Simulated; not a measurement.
# AlP (singlet): inputs that go wrong

2 inputs are run for AlP (singlet) as typed; the log has to tell whether the result can be used and what must change.

Method: the settings change from run to run; program: unnamed code, Gaussian basis.

26 further runs of the same task are left out: 6 for a known fault of the program, 9 that didn't finish, 11 set aside as unsound or not needed.

## Step 1: The system

The geometry is a PBE0/def2-TZVP stationary point (not a proven minimum) of the parent state, kept for this charge and spin.

2 atoms, charge 0, spin multiplicity 1.

Atoms are counted from 1 here; the program's logs count them from 0.

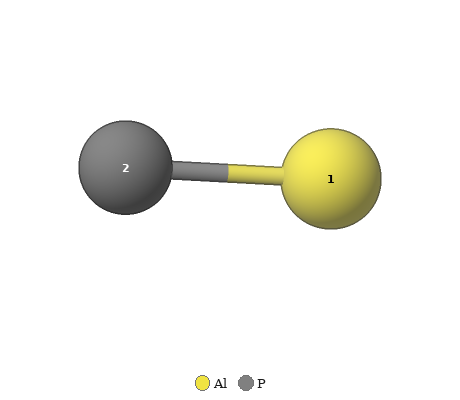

The structure; aluminium yellow, phosphorus grey; atoms are numbered from 1 in the order of the file.

## Step 2: Input 1

in.yaml

```yaml
crystal:
  periodic: [false, false, false]
  atoms:
    - {symbol: Al, position_ang: [0.000000, 0.000000, 0.000000]}
    - {symbol: P, position_ang: [0.000000, 0.000000, 2.208000]}
basis:
  gaussian: {orbitals: "6-31G*"}
correlation: {method: sc_nevpt2, electrons: outside_noble_gas, active_space: {window: {electrons: 6, orbitals: 4}}}
output: {forces: true}
```

On the command line:

```sh
> dft run in.yaml --threads 1 --pin off --events-out ev --progress --plain --max-ram 2393MiB
```

The log of the run:

```text
Functional definition: HF
  name "HF"
  cite "Fock, Z. Phys. 61, 126 (1930) doi:10.1007/BF01340294"
  parent pbe
  exchange = exact_x
  correlation = 0
330 factors; integrals over basis functions are off by at most 1.2e-3 eV
mean field evaluation 1: about -15848.2302 eV, gradient 2.0e1 eV
mean field evaluation 2: about -15848.2352 eV, gradient 2.0e1 eV
mean field evaluation 4: about -15850.4771 eV, gradient 1.3e0 eV
mean field evaluation 8: about -15850.5035 eV, gradient 4.0e-3 eV
mean field evaluation 16: about -15850.8274 eV, gradient 1.9e0 eV
mean field evaluation 32: about -15850.9461 eV, gradient 4.4e-2 eV
mean field evaluation 64: about -15849.9909 eV, gradient 8.8e0 eV
mean field evaluation 96: about -15844.2447 eV, gradient 4.2e0 eV
mean field evaluation 128: about -15850.9412 eV, gradient 2.3e-6 eV
mean field -15850.94627776 eV, -582.5115315503 hartree, gradient 1.2e-6 eV, S^2 0.000000; 13 other end points of the search recorded, 0 dependent functions left out; unrestricted orbitals would lower it
reference -15850.94121425 eV, -582.5113454698 hartree; 14, 14 occupied and 24, 24 virtual orbitals, 330 factors
state -15851.76276723 eV, -582.5415369851 hartree
state -15851.76276723 eV, -582.5415369851 hartree; corrected -15855.01868880 eV, -582.6611898956 hartree
state -15851.42020527 eV, -582.5289480650 hartree
state -15851.42020527 eV, -582.5289480650 hartree; corrected -15854.05539275 eV, -582.6257894190 hartree
state -15851.76276723 eV, -582.5415369851 hartree; corrected -15855.01868880 eV, -582.6611898956 hartree
state -15851.43154594 eV, -582.5293648271 hartree
state -15851.43154594 eV, -582.5293648271 hartree; corrected -15854.05625798 eV, -582.6258212154 hartree
state -15851.76276723 eV, -582.5415369851 hartree; corrected -15855.01868880 eV, -582.6611898956 hartree
state -15851.46906265 eV, -582.5307435407 hartree
state -15851.46906265 eV, -582.5307435407 hartree; corrected -15854.39566801 eV, -582.6382943042 hartree
state -15851.76276723 eV, -582.5415369851 hartree; corrected -15855.01868880 eV, -582.6611898956 hartree
2 active orbitals were swapped for others, from the solution at -15851.42016855 eV, -582.5289467158 hartree to that at -15851.43148042 eV, -582.5293624194 hartree; typed "places" are swapped only where nearly empty or full, and so, without "given_window_search", are "orbital_numbers", "shells" and a window whose orbitals a file names under [Active]
the orbitals are reached from a further start. From the first start the search ends at -15851.43148042 eV, -582.5293624194 hartree
WARN: 2 active orbitals are nearly empty or full. The corrections depend on them more than the energy does, and are more stable in an active space without them
the calculation of the forces begins
Error: an active orbital is full or empty, and SC-NEVPT2 has no forces then: leave it out of the active space
```

Wall time 4 s (1 thread of Arm Neoverse V2, shared host).

Diagnosis: The run stopped with an error. It says: «an active orbital is full or empty, and SC-NEVPT2 has no forces then: leave it out of the active space». Cure: drop the forces, or choose an active space whose orbitals are all partly filled.

## Step 3: Input 2

in.yaml

```yaml
crystal:
  periodic: [false, false, false]
  atoms:
    - {symbol: Al, position_ang: [0.000000, 0.000000, 0.000000]}
    - {symbol: P, position_ang: [0.000000, 0.000000, 2.208000]}
basis:
  gaussian: {orbitals: "6-31++G**"}
correlation: {method: sc_nevpt2, electrons: outside_noble_gas, active_space: {window: {electrons: 3, orbitals: 2}}}
```

Launched as before.

The log of the run:

```text
Functional definition: HF
  name "HF"
  cite "Fock, Z. Phys. 61, 126 (1930) doi:10.1007/BF01340294"
  parent pbe
  exchange = exact_x
  correlation = 0
375 factors; integrals over basis functions are off by at most 1.2e-3 eV
mean field evaluation 1: about -15848.3090 eV, gradient 2.0e1 eV
mean field evaluation 2: about -15848.3142 eV, gradient 2.0e1 eV
mean field evaluation 4: about -15850.5185 eV, gradient 1.2e0 eV
mean field evaluation 8: about -15850.5451 eV, gradient 4.2e-3 eV
mean field evaluation 16: about -15850.8661 eV, gradient 1.9e0 eV
mean field evaluation 32: about -15850.5379 eV, gradient 6.9e-3 eV
mean field evaluation 64: about -15850.5451 eV, gradient 2.5e-6 eV
mean field evaluation 96: about -15850.9792 eV, gradient 2.4e-1 eV
mean field evaluation 128: about -15850.9820 eV, gradient 8.8e-2 eV
mean field evaluation 160: about -15850.5451 eV, gradient 7.6e-3 eV
mean field -15850.98264554 eV, -582.5128680417 hartree, gradient 1.1e-6 eV, S^2 0.000000; 13 other end points of the search recorded, 0 dependent functions left out; unrestricted orbitals would lower it
reference -15850.97729357 eV, -582.5126713603 hartree; 14, 14 occupied and 32, 32 virtual orbitals, 375 factors
Error: 3 electrons in 2 orbitals form no window around the highest filled level of the reference
```

Run time: 0.84 s. Hardware: 1 thread of Arm Neoverse V2, shared host.

What is wrong: The run stopped with an error. The active window can't be built from these electrons and orbitals. Fix: choose counts that fit the spin, the electrons and the basis.

## Step 4: How the runs ended

| input | level | ended | cause | time |
| --- | --- | --- | --- | --- |
| 1 | NEVPT2(6,4)/6-31G* | stopped by an error | an active orbital is full or empty, and SC-NEVPT2 has no forces then: leave it out of the active space | 4 s |
| 2 | NEVPT2(3,2)/6-31++G** | stopped by an error | the active window can't be built from these electrons and orbitals | 0.84 s |

2 stopped by an error.
